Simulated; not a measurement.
# The band structure of ZnCu

ZnCu, cubic, space group Pm3̄m (No. 221), a = 2.945 Å. The plot shows bands computed with PBEsol (a plane-wave cutoff of 420 eV and 14 × 14 × 14 k-points). Zero is the Fermi level.

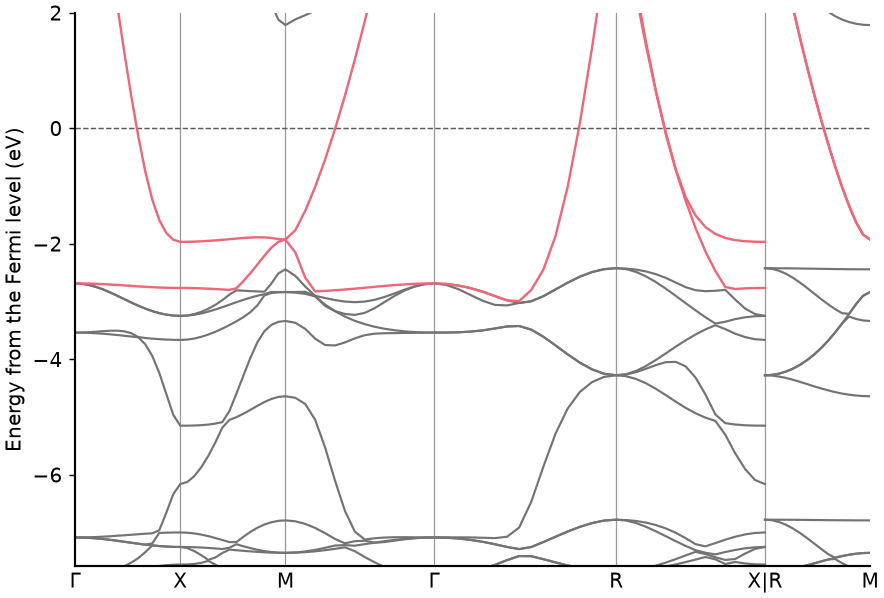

There is no gap: two bands pass through the Fermi level on the path. The lowest of them runs from −2.99 eV between Γ and R (about 47 % of the way from Γ) to 3.83 eV at R. Another, higher up, runs from −1.96 eV at X to 6.16 eV at Γ.

Measured cost: 7.4 s on 2 threads of Arm Neoverse V1, shared host (SCF, bands and DOS, PBEsol, ZnCu, 2 atoms, k-mesh 14×14×14, cutoff 420 eV, dense mesh 22×22×22).
